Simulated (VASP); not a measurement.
Single-point calculation, with input and output: Sc3PbC

The run: single-point calculation of Sc3PbC (5 atoms in the cell). Method and program: Kohn-Sham DFT of a periodic cell, PBE, VASP PAW PBE potentials, recommended, no spin polarisation (VASP 6.6.1).

The structure derives from a Materials Project entry. It belongs to a series of runs on one base structure; here: grid = ENCUT=520 k=8x8x8 ISMEAR=0 SIGMA=0.15 PREC=Accurate EDIFF=1e-06 LREAL=False ADDGRID=False LASPH=True; atoms moved at random by about 0.1 A.

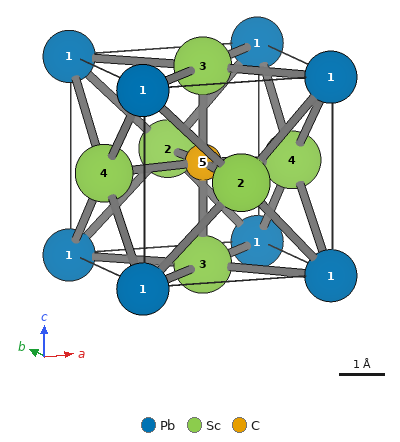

The structure as given in the input (ball-and-stick view of the cell of the calculation, seen slightly off an axis; atoms are numbered from 1 in the order of the input).

## INCAR
```
SYSTEM = Sc3PbC
PREC     = Accurate       ! precision mode
ENCUT    = 520            ! plane-wave cutoff, eV
EDIFF    = 1E-6           ! SCF threshold, eV
ISMEAR   = 0              ! smearing method
SIGMA    = 0.15           ! smearing width, eV
LREAL    = .False.        ! projectors in reciprocal space
LASPH    = .True.         ! aspherical terms in the spheres
NELM     = 100            ! most SCF steps
ALGO     = Normal         ! electronic algorithm
ISIF     = 2              ! what is computed and relaxed
LWAVE    = .False.        ! write WAVECAR
LCHARG   = .False.        ! write CHGCAR
GGA      = PE             ! functional
ADDGRID  = .False.
```

## KPOINTS
```
regular mesh
0
Gamma
  8 8 8
  0 0 0
```

## POSCAR
```
Sc3PbC
1.0
    4.5540721900      0.0000000000      0.0000000000
    0.0000000000      4.5540721900      0.0000000000
    0.0000000000      0.0000000000      4.5540721900
Pb Sc C
1 3 1
Direct
   -0.0090650000     -0.0001960000     -0.0073260000
    0.5134620000     -0.0035150000      0.4937520000
    0.5085550000      0.5068510000     -0.0046560000
   -0.0195990000      0.4986840000      0.4912070000
    0.5053090000      0.4929280000      0.5124100000
```

Hardware: 1 thread of Intel Xeon @ 2.90GHz (Ice Lake), 64 GiB of memory available, shared host.

Launch command:
```bash
cat potpaw_PBE.64/Pb_d/POTCAR potpaw_PBE.64/Sc_sv/POTCAR potpaw_PBE.64/C/POTCAR > POTCAR
mpirun -np 1 vasp_std > vasp.out
```

## OSZICAR
```
N       E                     dE             d eps       ncg     rms          rms(c)
DAV:   1     0.951232376889E+03    0.95123E+03   -0.23407E+04 15632   0.192E+03
DAV:   2     0.692940739138E+02   -0.88194E+03   -0.87431E+03 21472   0.776E+02
DAV:   3    -0.358358233620E+02   -0.10513E+03   -0.10345E+03 25022   0.338E+02
DAV:   4    -0.431284726922E+02   -0.72926E+01   -0.71857E+01 24280   0.729E+01
DAV:   5    -0.434342509626E+02   -0.30578E+00   -0.30283E+00 24964   0.160E+01    0.179E+01
DAV:   6    -0.351419093144E+02    0.82923E+01   -0.54045E+01 22702   0.405E+01    0.586E+00
DAV:   7    -0.348649362796E+02    0.27697E+00   -0.20714E+00 24848   0.112E+01    0.346E+00
DAV:   8    -0.347964632193E+02    0.68473E-01   -0.73912E-01 22500   0.600E+00    0.951E-01
DAV:   9    -0.347768443528E+02    0.19619E-01   -0.13594E-01 22152   0.219E+00    0.352E-01
DAV:  10    -0.347770953705E+02   -0.25102E-03   -0.12874E-02 23664   0.958E-01    0.146E-01
DAV:  11    -0.347772038167E+02   -0.10845E-03   -0.14390E-03 23104   0.434E-01    0.701E-02
DAV:  12    -0.347771795298E+02    0.24287E-04   -0.25580E-04 24400   0.176E-01    0.192E-02
DAV:  13    -0.347771788672E+02    0.66261E-06   -0.40202E-05 24454   0.634E-02    0.678E-03
DAV:  14    -0.347771769055E+02    0.19617E-05   -0.18362E-06 13254   0.178E-02    0.246E-03
DAV:  15    -0.347771769430E+02   -0.37535E-07   -0.48338E-07 12456   0.120E-02
   1 F= -.34777177E+02 E0= -.34761397E+02  d E =-.315594E-01
```

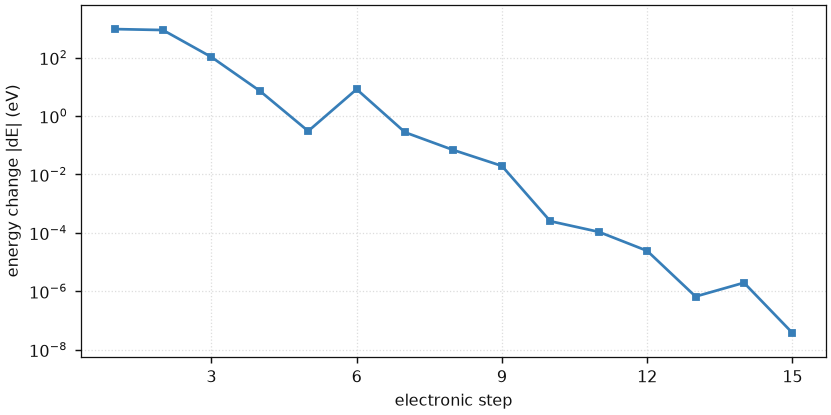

Convergence of the self-consistent field: energy change |dE| against the electronic step. It takes 15 electronic steps. The density is held fixed in the first few steps, and dE rises again when its update begins.

## Parts of OUTCAR
```
SYSTEM = Sc3PbC
   PREC = Accurate
   ENCUT = 520
   EDIFF = 1E-6
   ISMEAR = 0
   LREAL = .False.
   LASPH = .True.
   NELM = 100
   ISIF = 2
   GGA = PE

 Found    260 irreducible k-points:

 Following reciprocal coordinates:
            Coordinates               Weight
  0.000000  0.000000  0.000000      1.000000
  0.125000  0.000000  0.000000      2.000000
  0.000000  0.125000  0.000000      2.000000
  0.000000  0.000000  0.125000      2.000000
  0.250000  0.000000  0.000000      2.000000
  0.000000  0.250000  0.000000      2.000000
   k-points           NKPTS =    260   k-points in BZ     NKDIM =    260   number of bands    NBANDS=     30
   number of dos      NEDOS =    301   number of ions     NIONS =      5
   total plane-waves  NPLWV =  46656
   dimension x,y,z NGX =    36 NGY =   36 NGZ =   36
   dimension x,y,z NGXF=    72 NGYF=   72 NGZF=   72
   ions per type =               1   3   1
   NGX,Y,Z   is equivalent  to a cutoff of  13.14, 13.14, 13.14 a.u.
   NGXF,Y,Z  is equivalent  to a cutoff of  26.28, 26.28, 26.28 a.u.
 SYSTEM =  Sc3PbC
   PREC   = accura    normal or accurate (medium, high low for compatibility)
   ISTART =      0    job   : 0-new  1-cont  2-samecut
   ICHARG =      2    charge: 1-file 2-atom 10-const
   ISPIN  =      1    spin polarized calculation?
   LNONCOLLINEAR =      F non collinear calculations
   LSORBIT =      F    spin-orbit coupling
   LASPH  =      T    aspherical Exc in radial PAW
   ENCUT  =  520.0 eV  38.22 Ry    6.18 a.u.   8.47  8.47  8.47*2*pi/ulx,y,z
   NELM   =    100;   NELMIN=  2; NELMDL= -5     # of ELM steps
   EDIFF  = 0.1E-05   stopping-criterion for ELM
   LREAL  =      F    real-space projection
   EDIFFG = 0.1E-04   stopping-criterion for IOM
   NSW    =      0    number of steps for IOM
   IBRION =     -1    ionic relax: 0-MD 1-quasi-New 2-CG
   NFREE  =      0    steps in history (QN), initial steepest desc. (CG)
   ISIF   =      2    stress and relaxation
   ISYM   =      2    0-nonsym 1-usesym 2-fastsym
   POTIM  = 0.5000    time-step for ionic-motion
   TEBEG  =    0.0;   TEEND  =   0.0 temperature during run
   PSTRESS=    0.0 pullay stress
   NELECT =      51.0000    total number of electrons
   NUPDOWN=      -1.0000    fix difference up-down
   EMIN   =  10.00;   EMAX   =-10.00  energy-range for DOS
   EFERMI =   0.00;   METHOD = LEGACY
   ISMEAR =     0;   SIGMA  =   0.15  broadening in eV -4-tet -1-fermi 0-gaus
   EFERMI_NEDOS =   21; number of points for ismear=-14 and -15
   IALGO  =     38    algorithm
   IMIX   =      4    mixing-type and parameters
     AMIX     =   0.40;   BMIX     =  1.00
     AMIX_MAG =   1.60;   BMIX_MAG =  1.00
  volume/ion in A,a.u.               =      18.89       127.48
  Fermi-wavevector in a.u.,A,eV,Ry     =   1.333107  2.519207 24.179921  1.777174
  Thomas-Fermi vector in A             =   2.461991
   LORBIT       =      0    0 simple, 1 ext, 2 COOP (PROOUT), +10 PAW based schemes
   GGA     = PE    functional components
   LHFCALC =     F    Hartree Fock is set to
   AEXX    =    0.0000 exact exchange contribution
   IVDW    =     0    specifies the selected vdW correction
   LEPSILON=     F    determine dielectric tensor
   LRPA    =     F    only Hartree local field effects (RPA)
 non-spin polarized calculation
 Gauss-broadening in eV      SIGMA  =   0.15
  energy-cutoff  :      520.00
  volume of cell :       94.45
 maximum number of plane-waves:      2560
 NGX is ok and might be reduce to    36
   NGX = 17   NGY = 17   NGZ = 17

 number of electron      50.9999996 magnetization

 Free energy of the ion-electron system (eV)
  ---------------------------------------------------
  ext. energy  EPLUGINS =         0.00000000
  ---------------------------------------------------
  free energy    TOTEN  =       -34.77717694 eV

  energy without entropy =      -34.74561751  energy(sigma->0) =      -34.76139723

 E-fermi :   6.4047     XC(G=0): -10.8034     alpha+bet :-13.2510

 val. band max:        6.4003198229   @ k =   0.0000   0.1250   0.5000
 cond. band min:       6.4075143814   @ k =  -0.1250   0.5000   0.0000
 fundamental gap:      0.0071945585
 Fermi energy:         6.4046857621

 k-point     1 :       0.0000    0.0000    0.0000
  band No.  band energies     occupation
      1     -43.2074      2.00000
      2     -43.1349      2.00000
      3     -43.1181      2.00000
      4     -22.0168      2.00000
      5     -22.0142      2.00000
      6     -22.0105      2.00000
      7     -21.8794      2.00000
      8     -21.8675      2.00000
      9     -21.8623      2.00000
     10     -21.6045      2.00000
     11     -21.6032      2.00000
     12     -21.6005      2.00000
     13     -10.4017      2.00000
     14     -10.4008      2.00000
     15     -10.4006      2.00000
     16     -10.4001      2.00000
     17     -10.3998      2.00000
     18      -4.5301      2.00000
     19      -2.8751      2.00000
     20       4.4158      2.00000
     21       4.4464      2.00000
     22       4.4883      2.00000
     23       5.3859      2.00000
     24       5.3937      2.00000
     25       5.8582      2.00000
     26       5.9189      2.00000
     27       5.9271      1.99999
     28       7.2702      0.00000
     29       7.3598      0.00000
     30       7.4080      0.00000

 k-point     2 :       0.1250    0.0000    0.0000
  band No.  band energies     occupation
      1     -43.2053      2.00000
      2     -43.1349      2.00000
      3     -43.1202      2.00000
      4     -22.0098      2.00000
      5     -22.0080      2.00000
      6     -22.0044      2.00000
      7     -21.8805      2.00000
      8     -21.8689      2.00000
      9     -21.8641      2.00000
     10     -21.6130      2.00000
     11     -21.6083      2.00000
     12     -21.6076      2.00000
     13     -10.4005      2.00000
     14     -10.4002      2.00000
     15     -10.3993      2.00000
     16     -10.3988      2.00000
     17     -10.3955      2.00000
     18      -4.4353      2.00000
     19      -2.8395      2.00000
     20       3.9499      2.00000
     21       4.4163      2.00000
     22       4.4390      2.00000
     23       5.3405      2.00000
     24       5.4972      2.00000
     25       5.6511      2.00000
     26       5.7244      2.00000
     27       5.9399      1.99999
     28       6.7856      0.00033
     29       7.5250      0.00000
     30       7.5973      0.00000

 k-point     3 :       0.0000    0.1250    0.0000
  band No.  band energies     occupation
      1     -43.2046      2.00000
      2     -43.1372      2.00000
      3     -43.1185      2.00000
      4     -22.0114      2.00000
      5     -22.0076      2.00000
      6     -22.0019      2.00000
      7     -21.8847      2.00000
      8     -21.8706      2.00000
      9     -21.8598      2.00000
     10     -21.6273      2.00000
     11     -21.6074      2.00000
     12     -21.5940      2.00000
     13     -10.4004      2.00000
     14     -10.3995      2.00000
     15     -10.3993      2.00000
     16     -10.3987      2.00000
     17     -10.3963      2.00000
     18      -4.4350      2.00000
     19      -2.8393      2.00000
     20       3.9290      2.00000
     21       4.4113      2.00000
     22       4.4780      2.00000
     23       5.3213      2.00000
     24       5.4733      2.00000
     25       5.6657      2.00000
     26       5.7106      2.00000
     27       5.9870      1.99992
     28       6.7406      0.00154
     29       7.5145      0.00000
     30       7.6241      0.00000

 k-point     4 :       0.0000    0.0000    0.1250
  band No.  band energies     occupation
      1     -43.2048      2.00000
      2     -43.1365      2.00000
      3     -43.1191      2.00000
      4     -22.0117      2.00000
      5     -22.0059      2.00000
      6     -22.0037      2.00000
      7     -21.8845      2.00000
      8     -21.8675      2.00000
      9     -21.8625      2.00000
     10     -21.6258      2.00000
     11     -21.6078      2.00000
     12     -21.5952      2.00000
     13     -10.4002      2.00000
     14     -10.3995      2.00000
     15     -10.3992      2.00000
     16     -10.3989      2.00000
     17     -10.3964      2.00000
     18      -4.4348      2.00000
     19      -2.8390      2.00000
     20       3.9373      2.00000
     21       4.4098      2.00000
     22       4.4578      2.00000
     23       5.3584      2.00000
     24       5.4896      2.00000
     25       5.6366      2.00000
     26       5.7140      2.00000
     27       5.9598      1.99997
     28       6.7130      0.00365
     29       7.5775      0.00000
     30       7.6297      0.00000

 k-point     5 :       0.2500    0.0000    0.0000
  band No.  band energies     occupation
      1     -43.1996      2.00000
      2     -43.1348      2.00000
      3     -43.1257      2.00000
      4     -21.9938      2.00000
      5     -21.9899      2.00000
      6     -21.9872      2.00000
      7     -21.8834      2.00000
      8     -21.8728      2.00000
      9     -21.8694      2.00000
     10     -21.6424      2.00000
     11     -21.6198      2.00000
     12     -21.6193      2.00000
     13     -10.4000      2.00000
     14     -10.3966      2.00000
     15     -10.3962      2.00000
     16     -10.3957      2.00000
     17     -10.3846      2.00000
     18      -4.1773      2.00000
     19      -2.7690      2.00000
     20       3.1459      2.00000
     21       4.3831      2.00000
     22       4.3994      2.00000
     23       4.6533      2.00000
     24       5.2261      2.00000
     25       5.2782      2.00000
     26       5.8116      2.00000
     27       6.0336      1.99953
     28       6.7600      0.00081
     29       7.9127      0.00000
     30       7.9512      0.00000

 k-point     6 :       0.0000    0.2500    0.0000
  band No.  band energies     occupation
      1     -43.1968      2.00000
      2     -43.1443      2.00000
      3     -43.1192      2.00000
      4     -21.9962      2.00000
      5     -21.9888      2.00000
      6     -21.9798      2.00000
      7     -21.8961      2.00000
      8     -21.8800      2.00000
      9     -21.8557      2.00000
     10     -21.6669      2.00000
     11     -21.6177      2.00000
     12     -21.5968      2.00000
     13     -10.3998      2.00000
     14     -10.3964      2.00000
     15     -10.3959      2.00000
     16     -10.3952      2.00000
     17     -10.3856      2.00000
     18      -4.1757      2.00000
     19      -2.7686      2.00000
     20       3.1367      2.00000
     21       4.3777      2.00000
     22       4.4426      2.00000
     23       4.6006      2.00000
     24       5.2143      2.00000
     25       5.2593      2.00000
     26       5.8340      2.00000
     27       6.0874      1.99723
     28       6.7374      0.00171
     29       7.8531      0.00000
     30       7.9762      0.00000

 [... further k-points ...]

------------------------ aborting loop because EDIFF is reached ----------------------------------------

  FORCE on cell =-STRESS in cart. coord.  units (eV):
  Direction    XX          YY          ZZ          XY          YZ          ZX
  --------------------------------------------------------------------------------------
  -------------------------------------------------------------------------------------
  Total        1.0923493      0.5662123      0.7714968      0.0300451      0.0281793     -0.0337348
  in kB       18.5298704      9.6048405     13.0871472      0.5096640      0.4780139     -0.5722544
  external PRESSURE =      13.7406193 kB  Pullay stress =       0.0000000 kB

 VOLUME and BASIS-vectors are now :
 -----------------------------------------------------------------------------
  energy-cutoff  :      520.00
  volume of cell :       94.45
      direct lattice vectors                 reciprocal lattice vectors
     4.554072190  0.000000000  0.000000000     0.219583695  0.000000000  0.000000000
     0.000000000  4.554072190  0.000000000     0.000000000  0.219583695  0.000000000
     0.000000000  0.000000000  4.554072190     0.000000000  0.000000000  0.219583695

 POSITION                                       TOTAL-FORCE (eV/Angst)
 -----------------------------------------------------------------------------------
      4.51279      4.55318      4.52071         0.405379      0.004048      0.120819
      2.33834      4.53806      2.24858        -0.675149      0.080365      0.103174
      2.31600      2.30824      4.53287        -0.508976     -0.292260      0.349157
      4.46482      2.27104      2.23699         1.451359     -0.017515      0.173302
      2.30121      2.24483      2.33355        -0.672613      0.225362     -0.746452
 -----------------------------------------------------------------------------------
    total drift:                                0.000043      0.000206     -0.000050

  FREE ENERGIE OF THE ION-ELECTRON SYSTEM (eV)
  ---------------------------------------------------
  free  energy   TOTEN  =       -34.7771769430 eV

  energy  without entropy=      -34.7456175077  energy(sigma->0) =      -34.76139723
```

## CONTCAR
```
Sc3PbC
   1.00000000000000
     4.5540721900000003    0.0000000000000000    0.0000000000000000
     0.0000000000000000    4.5540721900000003    0.0000000000000000
     0.0000000000000000    0.0000000000000000    4.5540721900000003
  Pb              Sc              C
     1     3     1
Direct
     0.9909350000000003    0.9998039999999975    0.9926740000000009
     0.5134619999999970    0.9964849999999998    0.4937520000000006
     0.5085550000000012    0.5068509999999975    0.9953440000000029
     0.9804010000000005    0.4986839999999972    0.4912070000000028
     0.5053089999999969    0.4929279999999991    0.5124100000000027

  0.00000000E+00  0.00000000E+00  0.00000000E+00
  0.00000000E+00  0.00000000E+00  0.00000000E+00
  0.00000000E+00  0.00000000E+00  0.00000000E+00
  0.00000000E+00  0.00000000E+00  0.00000000E+00
  0.00000000E+00  0.00000000E+00  0.00000000E+00
```

## Key numbers

- outcome: converged
- space group (tolerance 0.01 Å): P1 (1)
- electrons treated: 51
- free energy: −34.7772 eV
- Fermi energy: 6.405 eV
- gap on the k-point mesh: none (metallic)
- pressure: 1.37 GPa
- largest force (length of the vector): 1.462 eV/Å
- wall time: 14 min
- peak memory: 0.73 GiB

## Notes

Settings chosen away from the usual ones: grid = ENCUT=520 k=8x8x8 ISMEAR=0 SIGMA=0.15 PREC=Accurate EDIFF=1e-06 LREAL=False ADDGRID=False LASPH=True; atoms moved at random by about 0.1 A. The settings depart from the standard set-up of this series, which can bear on the numbers. Spin–orbit coupling is left out, which matters for Pb.
